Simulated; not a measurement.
# ZrNH2 (quartet): inputs that go wrong at a displaced geometry (v2)

2 inputs are run for ZrNH2 (quartet) as typed; the log has to tell whether the result can be used and what must change.

The runs use an electronic-structure code, Gaussian basis; the settings change from run to run.

27 further runs of the same task are left out: 10 for a known fault of the program, 9 that didn't finish, 8 set aside as unsound or not needed. Runs told in other sessions of the task aren't counted.

### 1 The system

The geometry is a PBE0/def2-TZVP stationary point (not a proven minimum) with its atoms shifted at random (size 0.100 Å). No spin-orbit coupling is included. Elements past krypton take def2 core potentials.

4 atoms, charge 0, spin multiplicity 4.

Atoms are counted from 1 here; the program's logs count them from 0.

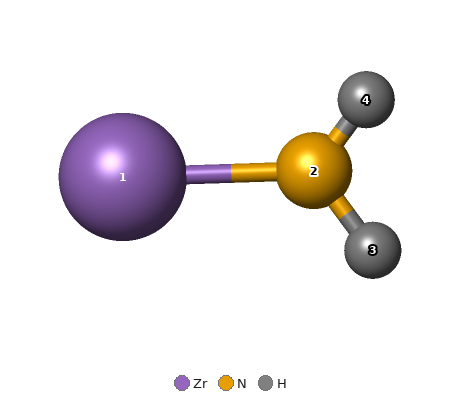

The structure; zirconium purple, nitrogen amber, hydrogen grey; atoms are numbered from 1 in the order of the file.

### 2 Attempt 1

in.yaml reads:

```yaml
crystal:
  periodic: [false, false, false]
  atoms:
    - {symbol: Zr, position_ang: [0.021044, -0.000122, 0.310950]}
    - {symbol: N, position_ang: [-0.127232, 0.008252, -1.696240]}
    - {symbol: H, position_ang: [-0.109817, -0.846776, -2.294641]}
    - {symbol: H, position_ang: [-0.026708, 0.743162, -2.276427]}
basis:
  gaussian: {orbitals: def2-SVP}
magnetization: {spin_polarized: false, initial_magnetization: 3}
hamiltonian: {xc: r2scan}
correlation: {method: fic_mrcisd_q, electrons: outside_noble_gas, active_space: {window: {electrons: 5, orbitals: 5}}}
```

Run with:

```bash
dft run in.yaml --threads 1 --pin off --events-out ev --progress --plain --max-ram 2393MiB
```

Output:

```text
Error: invalid value for `correlation.active_space`: it starts from restricted Hartree–Fock orbitals; set hamiltonian.xc: hf without magnetization.spin_polarized
```

Run time: 0.03 s. Hardware: 1 thread of Intel Xeon Platinum 8488C, shared host.

Diagnosis: The run was refused. An active space is asked on a functional's orbitals. Cure: start from Hartree-Fock.

### 3 Attempt 2

in.yaml reads:

```yaml
crystal:
  periodic: [false, false, false]
  atoms:
    - {symbol: Zr, position_ang: [0.039767, -0.000231, 0.587602]}
    - {symbol: N, position_ang: [-0.240430, 0.015594, -3.205385]}
    - {symbol: H, position_ang: [-0.207521, -1.600153, -4.336183]}
    - {symbol: H, position_ang: [-0.050470, 1.404353, -4.301764]}
basis:
  gaussian: {orbitals: def2-mTZVP}
magnetization: {spin_polarized: true, initial_magnetization: 3}
hamiltonian: {xc: hf}
output: {orbitals: {seedname: orbitals}}
```

The command is unchanged.

Output:

```text
Functional definition: HF
  name "HF"
  cite "Fock, Z. Phys. 61, 126 (1930) doi:10.1007/BF01340294"
  parent pbe
  exchange = exact_x
  correlation = 0
616 factors; integrals over basis functions are off by at most 2.7e-4 eV
mean field evaluation 1: about -2746.1709 eV, gradient 2.9e1 eV
mean field evaluation 2: about -2746.2314 eV, gradient 2.9e1 eV
mean field evaluation 4: about -2721.0216 eV, gradient 5.2e1 eV
mean field evaluation 8: about -2767.1917 eV, gradient 6.4e0 eV
mean field evaluation 16: about -2770.0859 eV, gradient 1.7e-1 eV
mean field evaluation 32: about -2770.1038 eV, gradient 3.3e-1 eV
mean field evaluation 64: about -2770.1095 eV, gradient 7.6e-3 eV
mean field evaluation 96: about -2641.4601 eV, gradient 5.3e1 eV
mean field evaluation 128: about -2718.7386 eV, gradient 3.2e1 eV
mean field evaluation 160: about -2764.9794 eV, gradient 1.4e1 eV
mean field evaluation 192: about -2769.5596 eV, gradient 1.8e-2 eV
mean field evaluation 224: about -2771.0337 eV, gradient 2.2e0 eV
mean field evaluation 256: about -2771.2245 eV, gradient 3.9e-3 eV
mean field evaluation 288: about -2771.2439 eV, gradient 5.0e-5 eV
mean field evaluation 320: about -2771.2439 eV, gradient 3.3e-5 eV
mean field evaluation 352: about -2771.1226 eV, gradient 5.2e-2 eV
mean field evaluation 384: about -2771.3198 eV, gradient 6.1e-4 eV
mean field evaluation 416: about -2769.5578 eV, gradient 8.8e-3 eV
mean field evaluation 448: about -2769.6319 eV, gradient 4.4e-2 eV
mean field evaluation 480: about -2768.9136 eV, gradient 1.7e0 eV
mean field evaluation 512: about -2767.5290 eV, gradient 1.4e0 eV
mean field evaluation 544: about -2766.7576 eV, gradient 5.0e0 eV
mean field evaluation 576: about -2769.6312 eV, gradient 2.1e-1 eV
mean field evaluation 608: about -2768.8670 eV, gradient 2.1e-1 eV
mean field evaluation 640: about -2768.1918 eV, gradient 5.5e0 eV
mean field evaluation 672: about -2770.1089 eV, gradient 2.4e-2 eV
mean field evaluation 704: about -2771.2382 eV, gradient 4.8e-2 eV
mean field evaluation 736: about -2771.2410 eV, gradient 2.3e-1 eV
mean field evaluation 768: about -2769.5527 eV, gradient 2.2e-1 eV
mean field evaluation 800: about -2769.6035 eV, gradient 7.6e0 eV
mean field evaluation 832: about -2771.3197 eV, gradient 7.8e-3 eV
mean field evaluation 864: about -2771.3152 eV, gradient 9.8e-3 eV
mean field evaluation 896: about -2771.3152 eV, gradient 9.7e-3 eV
mean field evaluation 928: about -2771.3149 eV, gradient 1.1e-2 eV
mean field evaluation 960: about -2771.3149 eV, gradient 1.0e-2 eV
mean field evaluation 992: about -2771.3197 eV, gradient 9.5e-3 eV
mean field evaluation 1024: about -2771.3097 eV, gradient 1.1e-2 eV
mean field evaluation 1056: about -2770.5401 eV, gradient 4.3e0 eV
mean field evaluation 1088: about -2770.5960 eV, gradient 4.7e-1 eV
mean field evaluation 1120: about -2770.2896 eV, gradient 6.5e-2 eV
mean field evaluation 1152: about -2770.1585 eV, gradient 3.2e0 eV
mean field evaluation 1184: about -2770.1548 eV, gradient 3.1e0 eV
mean field evaluation 1216: about -2765.9876 eV, gradient 1.1e1 eV
mean field evaluation 1248: about -2769.6355 eV, gradient 5.1e0 eV
mean field evaluation 1280: about -2771.1893 eV, gradient 6.3e-1 eV
mean field evaluation 1312: about -2771.0372 eV, gradient 4.3e-1 eV
mean field evaluation 1344: about -2769.4372 eV, gradient 5.1e0 eV
mean field evaluation 1376: about -2768.6852 eV, gradient 3.0e0 eV
mean field evaluation 1408: about -2770.7905 eV, gradient 2.8e-1 eV
mean field evaluation 1440: about -2771.0443 eV, gradient 6.3e-1 eV
mean field evaluation 1472: about -2771.2439 eV, gradient 4.8e-3 eV
mean field evaluation 1504: about -2769.0617 eV, gradient 3.6e-1 eV
mean field evaluation 1536: about -2769.5540 eV, gradient 4.2e-1 eV
mean field evaluation 1568: about -2769.6486 eV, gradient 5.8e0 eV
mean field evaluation 1600: about -2771.3197 eV, gradient 2.6e-2 eV
mean field evaluation 1632: about -2771.3197 eV, gradient 1.8e-4 eV
mean field evaluation 1664: about -2763.7564 eV, gradient 1.7e1 eV
mean field evaluation 1696: about -2766.9810 eV, gradient 3.4e0 eV
mean field -2771.31975425 eV, -101.8441225008 hartree, gradient 9.1e-6 eV, S^2 6.364728; 19 other end points of the search recorded, 0 dependent functions left out
reference -2771.31975425 eV, -101.8441225008 hartree; 12, 9 occupied and 46, 49 virtual orbitals, 616 factors
Total energy: -2771.31975425 eV, -101.8441225008 hartree
```

Wall time 46 s (1 thread of Intel Xeon Platinum 8488C, shared host).

What is wrong: The run converged, which proves nothing about the input. The coordinates are scaled by the bohr-ångström factor. The shortest distance is 1.78 Å, against 0.94 Å in the geometry of step 1. Its energy belongs to another geometry. Fix: restore the coordinates in ångström.

### 4 How the runs ended

```tsv
attempt	level	ended	cause	time
1	MRCISD+Q(5,5)/def2-SVP	refused	an active space is asked on a functional's orbitals	0.03 s
2	HF (UHF)/def2-mTZVP	converged	the coordinates are scaled by the bohr-ångström factor	46 s
```

1 refused, 1 converged. The input that converges on a wrong geometry or spin is the dangerous one: no error points at it, so geometry and ⟨S²⟩ have to be checked.
